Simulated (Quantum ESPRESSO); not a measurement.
# Band-structure run of NaNiO2 (part 1 of 2)

- system: NaNiO2 (4 atoms in the cell)
- method: Kohn-Sham DFT of a periodic cell, r2SCAN, SG15 PBE 1.2, spin-polarised (Quantum ESPRESSO 7.5)

The structure derives from an entry of the Crystallography Open Database.

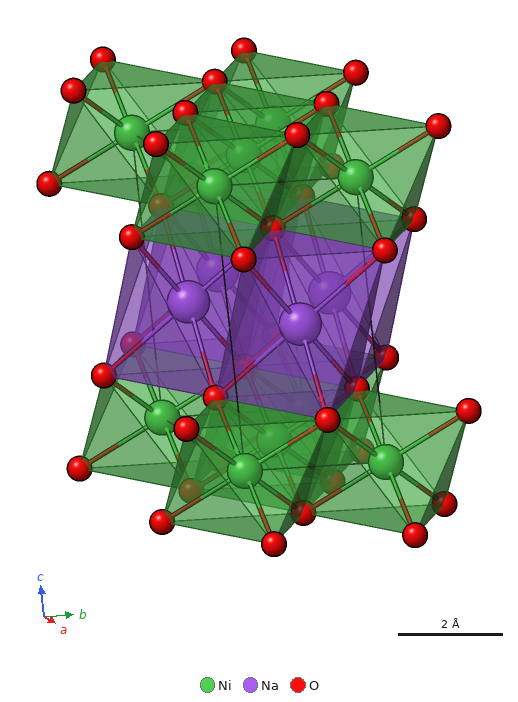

Fig. 1: The structure as given in the input (polyhedral view of the cell 2 times as large as that of the calculation, set on its symmetry axes, seen slightly off an axis; polyhedra are completed across the faces of the cell). An atom can appear more than once, as a periodic image.

**Key numbers**

- outcome: converged
- space group (tolerance 0.01 Å): C2/m (12)
- electrons treated: 39
- free energy: −6225.8615 eV
- Fermi energy: 9.771 eV
- gap on the k-point mesh: none (metallic)
- net moment of the cell: 1.00 μB
- integrated absolute moment: 1.15 μB
- largest force (length of the vector): 1.093 eV/Å
- hardware: 2 threads of Arm Neoverse V2, 24 GiB of memory available, shared host
- wall time: 12 min (CPU time 23 min)
- peak memory: 0.46 GiB

**Notes**

Further notes kept with the run: potentials made for another functional. Points of doubt noted for this run: coarse mesh; potentials made for another functional.

**Input**
```
&CONTROL
  calculation = 'scf'
  prefix = 'pwscf'
  outdir = './tmp'
  pseudo_dir = './pseudo'
  tprnfor = .true.
  disk_io = 'low'
/
&SYSTEM
  ibrav = 0
  celldm(1) = 8
  nat = 4
  ntyp = 3
  ecutwfc = 88
  nbnd = 31
  input_dft = 'r2scan'
  occupations = 'smearing'
  smearing = 'fd'
  degauss = 0.00367493
  nspin = 2
  starting_magnetization(1) = 0.0556
  starting_magnetization(2) = 0
  starting_magnetization(3) = 0
  nosym = .true.
/
&ELECTRONS
  conv_thr = 1d-08
  electron_maxstep = 120
  mixing_beta = 0.3
/
ATOMIC_SPECIES
Ni    58.6934 Ni_ONCV_PBE-1.2.upf
Na    22.9898 Na_ONCV_PBE-1.2.upf
O     15.9990 O_ONCV_PBE-1.2.upf
CELL_PARAMETERS alat
  0.6295150152660  -0.3377885447769   0.0000000000000
  0.6295150152660   0.3377885447769   0.0000000000000
 -0.4624299811257   0.0000000000000   1.2368251669807
ATOMIC_POSITIONS crystal
Ni     0.0000000000    0.0000000000    0.0000000000
Na     0.5000000000    0.5000000000    0.5000000000
O      0.7220000000    0.7220000000    0.2050000000
O      0.2780000000    0.2780000000    0.7950000000
K_POINTS automatic
6 6 3 0 0 0
```

**File bands.in**
```
&CONTROL
  calculation = 'bands'
  prefix = 'pwscf'
  outdir = './tmp'
  pseudo_dir = './pseudo'
  disk_io = 'low'
  verbosity = 'high'
/
&SYSTEM
  ibrav = 0
  celldm(1) = 8
  nat = 4
  ntyp = 3
  ecutwfc = 88
  nbnd = 31
  input_dft = 'r2scan'
  occupations = 'smearing'
  smearing = 'fd'
  degauss = 0.00367493
  nspin = 2
  starting_magnetization(1) = 0.0556
  starting_magnetization(2) = 0
  starting_magnetization(3) = 0
  nosym = .true.
/
&ELECTRONS
  conv_thr = 1d-08
  electron_maxstep = 120
  mixing_beta = 0.3
  diago_full_acc = .true.
  startingwfc = 'random'
/
ATOMIC_SPECIES
Ni    58.6934 Ni_ONCV_PBE-1.2.upf
Na    22.9898 Na_ONCV_PBE-1.2.upf
O     15.9990 O_ONCV_PBE-1.2.upf
CELL_PARAMETERS alat
  0.6295150152660  -0.3377885447769   0.0000000000000
  0.6295150152660   0.3377885447769   0.0000000000000
 -0.4624299811257   0.0000000000000   1.2368251669807
ATOMIC_POSITIONS crystal
Ni     0.0000000000    0.0000000000    0.0000000000
Na     0.5000000000    0.5000000000    0.5000000000
O      0.7220000000    0.7220000000    0.2050000000
O      0.2780000000    0.2780000000    0.7950000000
K_POINTS crystal
60
 0.0000000000  0.0000000000  0.0000000000 1
-0.0714285714 -0.0714285714  0.0000000000 1
-0.1428571429 -0.1428571429  0.0000000000 1
-0.2142857143 -0.2142857143  0.0000000000 1
-0.2857142857 -0.2857142857  0.0000000000 1
-0.3571428571 -0.3571428571  0.0000000000 1
-0.4285714286 -0.4285714286  0.0000000000 1
-0.5000000000 -0.5000000000  0.0000000000 1
-0.5252543917 -0.5252543917  0.1512607367 1
-0.5126271958 -0.5126271958  0.3256303683 1
-0.5000000000 -0.5000000000  0.5000000000 1
-0.5488381448 -0.4511618552  0.5000000000 1
-0.5976762896 -0.4023237104  0.5000000000 1
-0.6465144345 -0.3534855655  0.5000000000 1
-0.6953525793 -0.3046474207  0.5000000000 1
-0.3046474207  0.3046474207  0.5000000000 1
-0.2611263606  0.2611263606  0.5000000000 1
-0.2176053005  0.2176053005  0.5000000000 1
-0.1740842404  0.1740842404  0.5000000000 1
-0.1305631803  0.1305631803  0.5000000000 1
-0.0870421202  0.0870421202  0.5000000000 1
-0.0435210601  0.0435210601  0.5000000000 1
 0.0000000000  0.0000000000  0.5000000000 1
-0.0791242681 -0.0791242681  0.5581232106 1
-0.1582485361 -0.1582485361  0.6162464211 1
-0.2373728042 -0.2373728042  0.6743696317 1
-0.3164970722 -0.3164970722  0.7324928422 1
-0.3956213403 -0.3956213403  0.7906160528 1
-0.4747456083 -0.4747456083  0.8487392633 1
-0.5000000000 -0.5000000000  0.0000000000 1
-0.5419892088 -0.4580107912  0.0000000000 1
-0.5839784176 -0.4160215824  0.0000000000 1
-0.6259676263 -0.3740323737  0.0000000000 1
-0.6679568351 -0.3320431649  0.0000000000 1
-0.3320431649  0.3320431649  0.0000000000 1
-0.2905377693  0.2905377693  0.0000000000 1
-0.2490323737  0.2490323737  0.0000000000 1
-0.2075269781  0.2075269781  0.0000000000 1
-0.1660215824  0.1660215824  0.0000000000 1
-0.1245161868  0.1245161868  0.0000000000 1
-0.0830107912  0.0830107912  0.0000000000 1
-0.0415053956  0.0415053956  0.0000000000 1
 0.0000000000  0.0000000000  0.0000000000 1
-0.0625000000  0.0000000000  0.0000000000 1
-0.1250000000  0.0000000000  0.0000000000 1
-0.1875000000  0.0000000000  0.0000000000 1
-0.2500000000  0.0000000000  0.0000000000 1
-0.3125000000  0.0000000000  0.0000000000 1
-0.3750000000  0.0000000000  0.0000000000 1
-0.4375000000  0.0000000000  0.0000000000 1
-0.5000000000  0.0000000000  0.0000000000 1
-0.5000000000  0.0000000000  0.5000000000 1
-0.4375000000  0.0000000000  0.4375000000 1
-0.3750000000  0.0000000000  0.3750000000 1
-0.3125000000  0.0000000000  0.3125000000 1
-0.2500000000  0.0000000000  0.2500000000 1
-0.1875000000  0.0000000000  0.1875000000 1
-0.1250000000  0.0000000000  0.1250000000 1
-0.0625000000  0.0000000000  0.0625000000 1
 0.0000000000  0.0000000000  0.0000000000 1
```

Launched with:
```bash
OMP_NUM_THREADS=1 mpirun -n 2 pw.x -nk 2 -in pw.in > pw.out
OMP_NUM_THREADS=1 mpirun -n 2 pw.x -nk 2 -in bands.in > bands.out
```

**The program's output**
```
This program is part of the open-source Quantum ESPRESSO suite
     for quantum simulation of materials; please cite
         "P. Giannozzi et al., J. Phys.:Condens. Matter 21 395502 (2009);
         "P. Giannozzi et al., J. Phys.:Condens. Matter 29 465901 (2017);
         "P. Giannozzi et al., J. Chem. Phys. 152 154105 (2020);
          URL
     in publications or presentations arising from this work. More details at

     IMPORTANT: XC functional enforced from input :
     Exchange-correlation= R2SCAN
                           (   0   0   0   0   0 497 498)
     Any further DFT definition will be discarded
     Please, verify this is what you really want

     K-points division:     npool     =       2
     Subspace diagonalization in iterative solution of the eigenvalue problem:
     a serial algorithm will be used

     G-vector sticks info
     --------------------
     sticks:   dense  smooth     PW     G-vecs:    dense   smooth      PW
     Sum         763     763    233                29959    29959    5113

     Using Slab Decomposition

     bravais-lattice index     =            0
     lattice parameter (alat)  =       8.0000  a.u.
     unit-cell volume          =     269.3142 (a.u.)^3
     number of atoms/cell      =            4
     number of atomic types    =            3
     number of electrons       =        39.00
     number of Kohn-Sham states=           31
     kinetic-energy cutoff     =      88.0000  Ry
     charge density cutoff     =     352.0000  Ry
     scf convergence threshold =      1.0E-08
     mixing beta               =       0.3000
     number of iterations used =            8  plain     mixing
     Exchange-correlation= R2SCAN
                           (   0   0   0   0   0 497 498)

     celldm(1)=   8.000000  celldm(2)=   0.000000  celldm(3)=   0.000000
     celldm(4)=   0.000000  celldm(5)=   0.000000  celldm(6)=   0.000000

     crystal axes: (cart. coord. in units of alat)
               a(1) = (   0.629515  -0.337789   0.000000 )
               a(2) = (   0.629515   0.337789   0.000000 )
               a(3) = (  -0.462430   0.000000   1.236825 )

     reciprocal axes: (cart. coord. in units 2 pi/alat)
               b(1) = (  0.794262 -1.480216  0.296962 )
               b(2) = (  0.794262  1.480216  0.296962 )
               b(3) = ( -0.000000  0.000000  0.808522 )

     PseudoPot. # 1 for Ni read from file:
     Ni_ONCV_PBE-1.2.upf
     Pseudo is Norm-conserving, Zval = 18.0
     Generated using ONCVPSP code by D. R. Hamann
     Using radial grid of  602 points,  6 beta functions with:
                l(1) =   0
                l(2) =   0
                l(3) =   1
                l(4) =   1
                l(5) =   2
                l(6) =   2

     PseudoPot. # 2 for Na read from file:
     Na_ONCV_PBE-1.2.upf
     Pseudo is Norm-conserving, Zval =  9.0
     Generated using ONCVPSP code by D. R. Hamann
     Using radial grid of  602 points,  4 beta functions with:
                l(1) =   0
                l(2) =   0
                l(3) =   1
                l(4) =   1

     PseudoPot. # 3 for O  read from file:
     O_ONCV_PBE-1.2.upf
     Pseudo is Norm-conserving, Zval =  6.0
     Generated using ONCVPSP code by D. R. Hamann
     Using radial grid of  602 points,  4 beta functions with:
                l(1) =   0
                l(2) =   0
                l(3) =   1
                l(4) =   1

     atomic species   valence    mass     pseudopotential
     Ni               18.00    58.69340     Ni( 1.00)
     Na                9.00    22.98980     Na( 1.00)
     O                 6.00    15.99900     O ( 1.00)

     Starting magnetic structure
     atomic species   magnetization
     Ni              0.056
     Na              0.000
     O               0.000

     No symmetry found

   Cartesian axes

     site n.     atom                  positions (alat units)
         1        Ni     tau(   1) = (   0.0000000   0.0000000   0.0000000  )
         2        Na     tau(   2) = (   0.3983000   0.0000000   0.6184126  )
         3        O      tau(   3) = (   0.8142215  -0.0000000   0.2535492  )
         4        O      tau(   4) = (  -0.0176215  -0.0000000   0.9832760  )

     number of k points=    56  Fermi-Dirac smearing, width (Ry)=  0.0037
                       cart. coord. in units 2pi/alat
        k(    1) = (   0.0000000   0.0000000   0.0000000), wk =   0.0092593
        k(    2) = (   0.0000000   0.0000000   0.2695072), wk =   0.0185185
        k(    3) = (   0.1323770   0.2467027   0.0494937), wk =   0.0185185
        k(    4) = (   0.1323770   0.2467027   0.3190010), wk =   0.0185185
        k(    5) = (   0.1323770   0.2467027  -0.2200135), wk =   0.0185185
        k(    6) = (   0.2647541   0.4934053   0.0989875), wk =   0.0185185
        k(    7) = (   0.2647541   0.4934053   0.3684947), wk =   0.0185185
        k(    8) = (   0.2647541   0.4934053  -0.1705197), wk =   0.0185185
        k(    9) = (  -0.3971311  -0.7401080  -0.1484812), wk =   0.0092593
        k(   10) = (  -0.3971311  -0.7401080   0.1210260), wk =   0.0185185
        k(   11) = (   0.1323770  -0.2467027   0.0494937), wk =   0.0185185
        k(   12) = (   0.1323770  -0.2467027   0.3190010), wk =   0.0185185
        k(   13) = (   0.1323770  -0.2467027  -0.2200135), wk =   0.0185185
        k(   14) = (   0.2647541   0.0000000   0.0989875), wk =   0.0185185
        k(   15) = (   0.2647541   0.0000000   0.3684947), wk =   0.0185185
        k(   16) = (   0.2647541   0.0000000  -0.1705197), wk =   0.0185185
        k(   17) = (   0.3971311   0.2467027   0.1484812), wk =   0.0185185
        k(   18) = (   0.3971311   0.2467027   0.4179885), wk =   0.0185185
        k(   19) = (   0.3971311   0.2467027  -0.1210260), wk =   0.0185185
        k(   20) = (  -0.2647541  -0.9868106  -0.0989875), wk =   0.0185185
        k(   21) = (  -0.2647541  -0.9868106   0.1705197), wk =   0.0185185
        k(   22) = (  -0.2647541  -0.9868106  -0.3684947), wk =   0.0185185
        k(   23) = (  -0.1323770  -0.7401080  -0.0494937), wk =   0.0185185
        k(   24) = (  -0.1323770  -0.7401080   0.2200135), wk =   0.0185185
        k(   25) = (  -0.1323770  -0.7401080  -0.3190010), wk =   0.0185185
        k(   26) = (   0.0000000  -0.4934053   0.0000000), wk =   0.0185185
        k(   27) = (   0.0000000  -0.4934053   0.2695072), wk =   0.0185185
        k(   28) = (   0.0000000  -0.4934053  -0.2695072), wk =   0.0185185
        k(   29) = (   0.2647541  -0.4934053   0.0989875), wk =   0.0185185
        k(   30) = (   0.2647541  -0.4934053   0.3684947), wk =   0.0185185
        k(   31) = (   0.2647541  -0.4934053  -0.1705197), wk =   0.0185185
        k(   32) = (   0.3971311  -0.2467027   0.1484812), wk =   0.0185185
        k(   33) = (   0.3971311  -0.2467027   0.4179885), wk =   0.0185185
        k(   34) = (   0.3971311  -0.2467027  -0.1210260), wk =   0.0185185
        k(   35) = (   0.5295082   0.0000000   0.1979750), wk =   0.0185185
        k(   36) = (   0.5295082   0.0000000   0.4674822), wk =   0.0185185
        k(   37) = (   0.5295082   0.0000000  -0.0715323), wk =   0.0185185
        k(   38) = (  -0.1323770  -1.2335133  -0.0494937), wk =   0.0185185
        k(   39) = (  -0.1323770  -1.2335133   0.2200135), wk =   0.0185185
        k(   40) = (  -0.1323770  -1.2335133  -0.3190010), wk =   0.0185185
        k(   41) = (  -0.0000000  -0.9868106  -0.0000000), wk =   0.0185185
        k(   42) = (  -0.0000000  -0.9868106   0.2695072), wk =   0.0185185
        k(   43) = (  -0.0000000  -0.9868106  -0.2695072), wk =   0.0185185
        k(   44) = (   0.1323770  -0.7401080   0.0494937), wk =   0.0185185
        k(   45) = (   0.1323770  -0.7401080   0.3190010), wk =   0.0185185
        k(   46) = (   0.1323770  -0.7401080  -0.2200135), wk =   0.0185185
        k(   47) = (  -0.3971311   0.7401080  -0.1484812), wk =   0.0092593
        k(   48) = (  -0.3971311   0.7401080   0.1210260), wk =   0.0185185
        k(   49) = (  -0.2647541   0.9868106  -0.0989875), wk =   0.0185185
        k(   50) = (  -0.2647541   0.9868106   0.1705197), wk =   0.0185185
```
